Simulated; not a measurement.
# LaOs4Sb12 (Im-3): from the first guess to the electronic structure

Aim: bring LaOs4Sb12 (Im-3) to zero pressure, then compute its bands, density of states and charges.

Computed with an electronic-structure code (DFT PBE, scalar-relativistic, plane waves, PAW, unless a step's input says otherwise).

**What was measured.**

From “Anomalous low temperature state of CeOs4Sb12: Magnetic field and La-impurity study”, 2004, arxiv:cond-mat/0407384, for a powder of LaOs4Sb12: lattice constant a 9.309 ± 0.002 Å.

The results are compared with them further down.

## Step 1: The starting structure

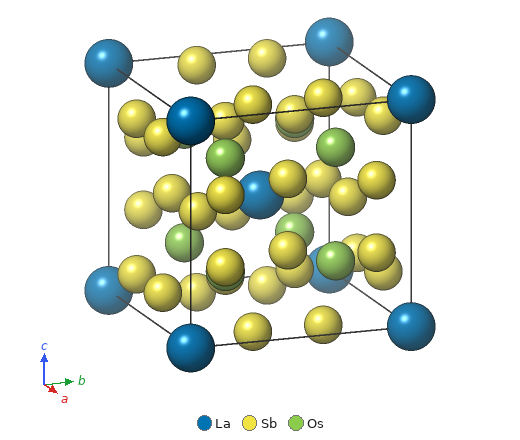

The starting structure, seen slightly off an axis (lanthanum blue, antimony yellow, osmium green). Atoms on the faces are drawn again on the opposite ones. The cell drawn here is the conventional one.

Structure file:

```cif
data_structure
_symmetry_space_group_name_H-M 'P 1'
_symmetry_Int_Tables_number 1
_cell_length_a 8.1114
_cell_length_b 8.1114
_cell_length_c 8.1114
_cell_angle_alpha 109.471
_cell_angle_beta 109.471
_cell_angle_gamma 109.471
_cell_volume 410.83
loop_
_atom_site_label
_atom_site_type_symbol
_atom_site_fract_x
_atom_site_fract_y
_atom_site_fract_z
_atom_site_occupancy
La1 La 0.00000 0.00000 0.00000 1
Sb1 Sb 0.34039 0.15736 0.49775 1
Sb2 Sb 0.65961 0.84264 0.50225 1
Sb3 Sb 0.65961 0.15736 0.81697 1
Sb4 Sb 0.34039 0.84264 0.18303 1
Sb5 Sb 0.18303 0.34039 0.84264 1
Sb6 Sb 0.81697 0.65961 0.15736 1
Sb7 Sb 0.50225 0.65961 0.84264 1
Sb8 Sb 0.49775 0.34039 0.15736 1
Sb9 Sb 0.84264 0.50225 0.65961 1
Sb10 Sb 0.15736 0.49775 0.34039 1
Sb11 Sb 0.84264 0.18303 0.34039 1
Sb12 Sb 0.15736 0.81697 0.65961 1
Os1 Os 0.00000 0.00000 0.50000 1
Os2 Os 0.50000 0.50000 0.50000 1
Os3 Os 0.00000 0.50000 0.00000 1
Os4 Os 0.50000 0.00000 0.00000 1
```

## Step 2: Full relaxation

input.yaml reads:

```yaml
crystal:
  lattice:
    - [-4.6831026083, 4.6831026083, 4.6831026083]
    - [4.6831026083, -4.6831026083, 4.6831026083]
    - [4.6831026083, 4.6831026083, -4.6831026083]
  atoms:
    - { symbol: La, position: [0.0, 0.0, 0.0] }
    - { symbol: Sb, position: [0.34038957, 0.15736071, 0.49775028] }
    - { symbol: Sb, position: [0.65961043, 0.84263929, 0.50224972] }
    - { symbol: Sb, position: [0.65961043, 0.15736071, 0.81697114] }
    - { symbol: Sb, position: [0.34038957, 0.84263929, 0.18302886] }
    - { symbol: Sb, position: [0.18302886, 0.34038957, 0.84263929] }
    - { symbol: Sb, position: [0.81697114, 0.65961043, 0.15736071] }
    - { symbol: Sb, position: [0.50224972, 0.65961043, 0.84263929] }
    - { symbol: Sb, position: [0.49775028, 0.34038957, 0.15736071] }
    - { symbol: Sb, position: [0.84263929, 0.50224972, 0.65961043] }
    - { symbol: Sb, position: [0.15736071, 0.49775028, 0.34038957] }
    - { symbol: Sb, position: [0.84263929, 0.18302886, 0.34038957] }
    - { symbol: Sb, position: [0.15736071, 0.81697114, 0.65961043] }
    - { symbol: Os, position: [0.0, 0.0, 0.5] }
    - { symbol: Os, position: [0.5, 0.5, 0.5] }
    - { symbol: Os, position: [0.0, 0.5, 0.0] }
    - { symbol: Os, position: [0.5, 0.0, 0.0] }
basis:
  ecutwfc: 420
  ecutrho_ratio: 4
kpoints:
  mp_grid: { grid: [6, 6, 6] }
hamiltonian:
  xc: pbe
scf:
  occupations: { method: gaussian, width: 0.05 }
output:
  forces: true
  stress: true
  eigenvalues: true
relax:
  f_tol: 0.01
  max_steps: 60
  cell: { stress_tol: 0.04 }
```

Launch:

```sh
$ dft run input.yaml --threads 4 --pin off --max-ram 10240MiB --backend cpu --events-out ev --progress --plain --runs-dir out
```

What it wrote:

```text
Warning: RAYON_NUM_THREADS=4 ignored (pool sized by the plan → 4); use --threads N
Engine: dft, x86_64-unknown-linux-gnu
Pseudopotentials: kind: paw
Pseudopotential: La, paw, valence charge 11, recommended cutoff 420 eV (normal), La.paw
Pseudopotential: Sb, paw, valence charge 15, recommended cutoff 420 eV (normal), Sb.paw
Pseudopotential: Os, paw, valence charge 16, recommended cutoff 420 eV (normal), Os.paw
Functional definition: PBE
  parameter kappa = 0.804
  parameter beta = 0.06672455060314922
  exchange = pbe_x(kappa = kappa, mu = beta*pi^2/3)
  correlation = pbe_c(beta = beta)
Crystal: 17 atoms, lattice volume = 410.829 Å³
Basis set: ecut = 420 eV, 8007 PW (Γ), exchange–correlation on 120×120×120 points (8 copies of the dense FFT grid, shifted against one another)
Bands: 153, of which v1, the nominal top of the filled ones, is band 128 counted from 1 (127 counted from 0)
Symmetry: 24 space group operations
Space group: Im-3 (ITA 204), of the structure as read, at distance tolerance 7.4e-5 Å
k-points: 18 of 216
Non-local potential: La, projectors of the file, l = 0: 3, l = 1: 2, l = 2: 2, l = 3: 3
Non-local potential: Sb, projectors of the file, l = 0: 2, l = 1: 2, l = 2: 2, l = 3: 2
Non-local potential: Os, projectors of the file, l = 0: 3, l = 1: 2, l = 2: 2, l = 3: 1
PAW form: soft (Blöchl's): semilocal exchange-correlation on the pseudo side does not see the compensation charge
PAW one-centre angular grid: La, 590 points (default); XC on 64 Gauss nodes
PAW one-centre angular grid: Sb, 590 points (default); XC on 64 Gauss nodes
PAW one-centre angular grid: Os, 590 points (default); XC on 64 Gauss nodes
Initial density: superposition of atomic densities (neutral atoms: chi_scale 0, normalization atom), corrected by the library's trained network
Initial wavefunctions: pseudopotential atomic-orbital guess
Functional: x = pbe(κ = 0.804, μ = 0.2195149727645171), c = pbe(β = 0.06672455060314922)
SCF iter   1: F=—  HF=-129605.152812 eV  |F-HF|=—  |Δ(HF+E_count)|=         —  Δρ=2.26e-3  dr2=1.35e-2  ethr=1.77e-3  ⟨swp⟩=6.2  Hψ=10171  notcnv=0  defer=11
preconditioner: auto → Kerker (q_TF=auto, 2.520 Å⁻¹)  [metal: Δε(μ)=0.010 eV  Ē_g=7.236 eV  σ=0.050 eV  W_gap=0.11  n_scr=134 (ndim 8)  ℏωp=18.4 eV  f_vac=0.000  D(μ)=8.83/eV (n_scr^D=54)]
SCF iter   2: F=—  HF=-129605.156852 eV  |F-HF|=—  |Δ(HF+E_count)|=   4.04e-3  Δρ=1.38e-3  dr2=5.70e-3  ethr=5.30e-6  ⟨swp⟩=2.2  Hψ=5560  notcnv=0  defer=174
SCF iter   3: F=—  HF=-129605.159057 eV  |F-HF|=—  |Δ(HF+E_count)|=   2.21e-3  Δρ=2.15e-4  dr2=2.30e-4  ethr=2.24e-6  ⟨swp⟩=2.4  Hψ=4510  notcnv=0  defer=174
SCF iter   4: F=—  HF=-129605.159077 eV  |F-HF|=—  |Δ(HF+E_count)|=   2.02e-5  Δρ=9.01e-5  dr2=4.36e-5  ethr=9.02e-8  ⟨swp⟩=2.0  Hψ=4469  notcnv=0  defer=174
SCF iter   5: F=—  HF=-129605.158994 eV  |F-HF|=—  |Δ(HF+E_count)|=   8.27e-5  Δρ=2.75e-5  dr2=4.71e-6  ethr=1.71e-8  ⟨swp⟩=2.0  Hψ=4508  notcnv=0  defer=255
SCF iter   6: F=—  HF=-129605.158996 eV  |F-HF|=—  |Δ(HF+E_count)|=   1.85e-6  Δρ=7.58e-6  dr2=4.02e-7  ethr=1.85e-9  ⟨swp⟩=2.0  Hψ=4312  notcnv=0  defer=267
SCF iter   7: F=-129605.158996 eV  HF=-129605.158996 eV  |F-HF|=7.31e-9  |Δ(HF+E_count)|=   9.79e-8  Δρ=2.18e-6  dr2=4.38e-8  ethr=3.92e-11  ⟨swp⟩=9.4  Hψ=13544  notcnv=0
SCF 1 converged in 7 iterations: F = -129605.158996 eV  dr2 = 4.38e-8
relax step   1: F+E_penalty+E_count = -129605.15899622 eV  Δ(F+E_penalty+E_count) = +0.000e0 eV  max|allowed force component| = 3.218e-2 eV/Å  Δτ_max = 0.0000 Å  P = +2.004 GPa  Ω = 410.829 Å³  (7 SCF iters, dr2 threshold 1.00e-7 eV, accepted)
[... 14 lines left out ...]
relax step   2: F+E_penalty+E_count = -129604.94495656 eV  Δ(F+E_penalty+E_count) = +2.140e-1 eV  max|allowed force component| = 9.364e-2 eV/Å  Δτ_max = 0.0345 Å  P = -3.702 GPa  Ω = 437.694 Å³  energy of the carried Pulay correction = -8.069e-3 eV  (7 SCF iters, dr2 threshold 1.70e-6 eV, rejected (line search))
[... 15 lines left out ...]
relax step   3: F+E_penalty+E_count = -129605.20284142 eV  Δ(F+E_penalty+E_count) = -4.385e-2 eV  max|allowed force component| = 2.101e-2 eV/Å  Δτ_max = 0.0062 Å  P = -0.156 GPa  Ω = 419.381 Å³  energy of the carried Pulay correction = -2.625e-3 eV  (10 SCF iters, accepted)
[... 10 lines left out ...]
relax step   4: F+E_penalty+E_count = -129605.20383236 eV  Δ(F+E_penalty+E_count) = -9.909e-4 eV  max|allowed force component| = 7.349e-4 eV/Å  Δτ_max = 0.0030 Å  P = -0.009 GPa  Ω = 418.632 Å³  energy of the carried Pulay correction = -2.397e-3 eV  (6 SCF iters, dr2 threshold 6.10e-8 eV, accepted)
[... 18 lines left out ...]
relax step   5: F+E_penalty+E_count = -129605.20609802 eV  Δ(F+E_penalty+E_count) = -2.266e-3 eV  max|allowed force component| = 6.839e-4 eV/Å  Δτ_max = 0.0000 Å  P = -0.014 GPa  Ω = 418.632 Å³  stress off target by 1.43e-2 GPa  SCF on the basis re-selected at this cell (its energy is not comparable with the rows above)  (10 SCF iters)
basis re-selected at this cell: Δ(F+E_penalty+E_count) = -2.266e-3 eV, ΔP = -0.005 GPa vs the last step (what re-selecting the basis moved, of the pressure what is left beyond the Pulay correction that the steps carried, after the strain that the cell walked since its last selection, with what the two solves' SCF thresholds leave and, on support functions, any second-order correction that the steps lacked; it is no measure of the basis error at this ecutwfc). This SCF's stress stands 1.43e-2 GPa from its target on what of the cell is left free (relax.cell.stress_tol is 4.00e-2 GPa) and its largest allowed force component is 6.84e-4 eV/Å (relax.f_tol is 1.00e-2 eV/Å): within both
SCF converged after 10 iterations
Free energy (F): -129605.206098 eV
Harris-Foulkes:  -129605.206098 eV  (|F-HF|=2.91e-11)
Internal energy: -129605.194166 eV  (E = F + TS)
E sigma→0 (E₀):  -129605.200132 eV
Entropy (-TS):   -0.011932 eV (-0.702 meV/atom)
Fermi energy:    12.602128 eV
--- Per-component energies (eV) ---
  E_band       = -2488.789356
  E_kinetic    = 4940.563264
  E_local      = -24296.936568  (includes V_loc(G=0)·N_el)
  E_nonlocal   = 4452.831153
  E_hartree    = 10866.112448
  E_xc         = -2869.846173
  E_vxc        = -2443.066627  (∫ρ·V_xc dr)
  E_paw        = -96391.465997  (= ΣΔE_a)
  E_vpaw       = -6874.405182  (= ΣTr[D̂ρ^β])
  E_aug_tail   = -0.000294  (compensation charges beyond the density's cutoff)
  E_ewald      = -26306.452000
  E_smearing   = -0.011932  (= −TS)
  E_closure    = -0.000000  (closes the sum)
  Σ components = -129605.206098   (vs F -129605.206098, Δ=0.00e0)
--- Forces (eV/Å), atoms counted from 1 ---
  atom   1  La    -0.00000000    -0.00000000    -0.00000000
  atom   2  Sb    -0.00068395    -0.00020007    -0.00000000
  atom   3  Sb     0.00068395     0.00020007     0.00000000
  atom   4  Sb    -0.00068395     0.00020007    -0.00000000
  atom   5  Sb     0.00068395    -0.00020007     0.00000000
  atom   6  Sb     0.00000000     0.00068395    -0.00020007
  atom   7  Sb    -0.00000000    -0.00068395     0.00020007
  atom   8  Sb     0.00000000     0.00068395     0.00020007
  atom   9  Sb    -0.00000000    -0.00068395    -0.00020007
  atom  10  Sb     0.00020007    -0.00000000     0.00068395
  atom  11  Sb    -0.00020007     0.00000000    -0.00068395
  atom  12  Sb    -0.00020007     0.00000000     0.00068395
  atom  13  Sb     0.00020007    -0.00000000    -0.00068395
  atom  14  Os     0.00000000    -0.00000000    -0.00000000
  atom  15  Os     0.00000000    -0.00000000     0.00000000
  atom  16  Os     0.00000000    -0.00000000    -0.00000000
  atom  17  Os     0.00000000     0.00000000     0.00000000
  max |Σ_I F_I| component: 3.04e-18 eV/Å
--- Stress (GPa, compression-positive) ---
       -0.014339      -0.000000      -0.000000
       -0.000000      -0.014339      -0.000000
       -0.000000       0.000000      -0.014339
  P = ⅓ Tr σ = -0.0143 GPa (-0.143 kbar)
--- Band table (eV; the first three rows and the last of 18) ---
  k-point 0: bands = ["-72.3319", "-72.3319", "-72.3319", "-72.3319", "-31.8487", "-31.8487", "-31.8487", "-31.8480", "-31.8252", "-31.8252", "-31.8252", "-31.8240", "-31.8240", "-31.8240", "-31.8233", "-31.8233", "-20.4085", "-15.9859", "-15.9859", "-15.9760", "-15.9375", "-15.9375", "-15.9299", "-15.9299", "-15.9299", "-15.9282", "-15.9107", "-15.9107", "-15.9107", "-15.8945", "-15.8945", "-15.8945", "-15.8847", "-15.8847", "-15.8847", "-15.8616", "-15.8616", "-15.8616", "-15.8530", "-15.8530", "-15.8530", "-15.8469", "-15.8469", "-15.8469", "-15.8419", "-15.8419", "-15.8381", "-15.8381", "-15.8381", "-15.8351", "-15.8321", "-15.8321", "-15.8321", "-15.8183", "-15.8183", "-15.8183", "-15.8078", "-15.8078", "-15.8033", "-15.8010", "-15.8010", "-15.8010", "-15.7986", "-15.7986", "-15.7986", "-15.7984", "-15.7890", "-15.7890", "-15.7793", "-15.7793", "-15.7793", "-15.7740", "-15.7740", "-15.7740", "-15.7719", "-15.7719", "-15.7719", "-4.1457", "-4.1457", "-4.1457", "0.7581", "2.6932", "2.6932", "3.6004", "3.6004", "3.6004", "3.9191", "3.9191", "3.9191", "4.0556", "4.0556", "4.0556", "7.6426", "7.7743", "7.7743", "8.3782", "8.3782", "8.3782", "9.3165", "9.3165", "9.3165", "9.4446", "9.6656", "9.6656", "9.6656", "10.5239", "10.5239", "10.6547", "10.6547", "10.6547", "11.0061", "11.0061", "11.0061", "11.0146", "11.0146", "11.0146", "11.5334", "11.5334", "11.5334", "11.5599", "11.5599", "11.5599", "12.1171", "12.1171", "12.3902", "12.3902", "12.9533", "13.0947", "13.8811", "13.8811", "13.8811", "14.1044", "14.1044", "14.1044", "14.2116", "14.2116", "14.3649", "14.3649", "14.3649", "14.5724", "14.7383", "14.7383", "14.7383", "14.7666", "14.7666", "14.7666", "16.1034", "16.1034", "16.1034", "16.5393", "16.5393", "16.7008", "17.0268"]
[... 3 lines left out ...]
--- Relaxed structure (4 steps of the walk, 3 accepted, 1 SCFs on fresh bases) ---
  F+E_penalty+E_count = -129605.20609802 eV   max|allowed force component| = 6.839e-4 eV/Å   (the final SCF, on the basis selected at the relaxed cell)
  cell:  # Å, volume = 418.6315 Å³
    - [-4.712564617324873, 4.712564617324873, 4.712564617324873]
    - [4.712564617324873, -4.712564617324873, 4.712564617324873]
    - [4.712564617324873, 4.712564617324873, -4.712564617324873]
  atoms:
    - { symbol: La, position: [1.3618449928572408e-20, 1.3277988680358021e-20, 3.404612482142935e-22] }
    - { symbol: Sb, position: [0.34004899023038476, 0.15733552563641828, 0.49738451586680305] }
    - { symbol: Sb, position: [0.6599510097696152, 0.8426644743635816, 0.5026154841331969] }
    - { symbol: Sb, position: [0.6599510097696153, 0.15733552563641826, 0.8172865354060336] }
    - { symbol: Sb, position: [0.34004899023038476, 0.8426644743635817, 0.18271346459396648] }
    - { symbol: Sb, position: [0.18271346459396648, 0.34004899023038476, 0.8426644743635817] }
    - { symbol: Sb, position: [0.8172865354060335, 0.6599510097696151, 0.15733552563641826] }
    - { symbol: Sb, position: [0.5026154841331969, 0.6599510097696151, 0.8426644743635816] }
    - { symbol: Sb, position: [0.49738451586680305, 0.34004899023038476, 0.15733552563641828] }
    - { symbol: Sb, position: [0.8426644743635816, 0.5026154841331969, 0.6599510097696152] }
    - { symbol: Sb, position: [0.15733552563641828, 0.49738451586680305, 0.34004899023038476] }
    - { symbol: Sb, position: [0.8426644743635817, 0.18271346459396648, 0.34004899023038476] }
    - { symbol: Sb, position: [0.15733552563641826, 0.8172865354060336, 0.6599510097696153] }
    - { symbol: Os, position: [0.0, 0.0, 0.5] }
    - { symbol: Os, position: [0.5, 0.5, 0.5] }
    - { symbol: Os, position: [0.0, 0.5, 0.0] }
    - { symbol: Os, position: [0.5, 0.0, 0.0] }
```

Wall time 83 s (4 threads of Intel Xeon Platinum 8488C (Sapphire Rapids), shared host); peak memory 2.2 GiB.

Step by step:

| step | energy from step 1 (meV/atom) | largest force component (eV/Å) | pressure (GPa) | volume (Å³/atom) |
| --- | --- | --- | --- | --- |
| 1 | 0.0 | 0.032 | 2.00 | 24.166 |
| 2 | 12.6 | 0.094 | -3.70 | 25.747 |
| 3 | -2.6 | 0.021 | -0.16 | 24.669 |
| 4 | -2.6 | 0.001 | -0.01 | 24.625 |
| 5 | -2.8 | 0.001 | -0.01 | 24.625 |

Step 1 is the start. Step 2 was tried and not accepted. Step 5 repeats the geometry before it on a plane-wave basis chosen anew for the final cell, which shifts the energy by -0.1 meV/atom. The run keeps the 24 symmetry operations that it found, so it can't reach a distortion that breaks them.

Read off: volume 24.625 Å³/atom, pressure -0.01 GPa, metallic.

## Step 3: The cell, before and after

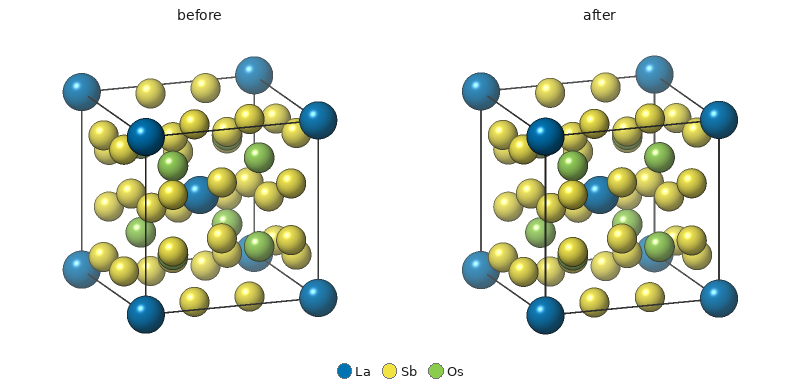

Before and after, drawn at the same scale. Drawn in the start's conventional cell.

The cell before and after:

| cell as typed | before | after | change |
| --- | --- | --- | --- |
| a (Å) | 8.111 | 8.162 | +0.6 % |
| b (Å) | 8.111 | 8.162 | +0.6 % |
| c (Å) | 8.111 | 8.162 | +0.6 % |
| volume (Å³/atom) | 24.166 | 24.625 | +1.9 % |
| shortest distance (Å) | 2.637 | 2.652 | +0.6 % |
| space group | Im-3 | Im-3 | same |

(Continued in part 2 of 2.)
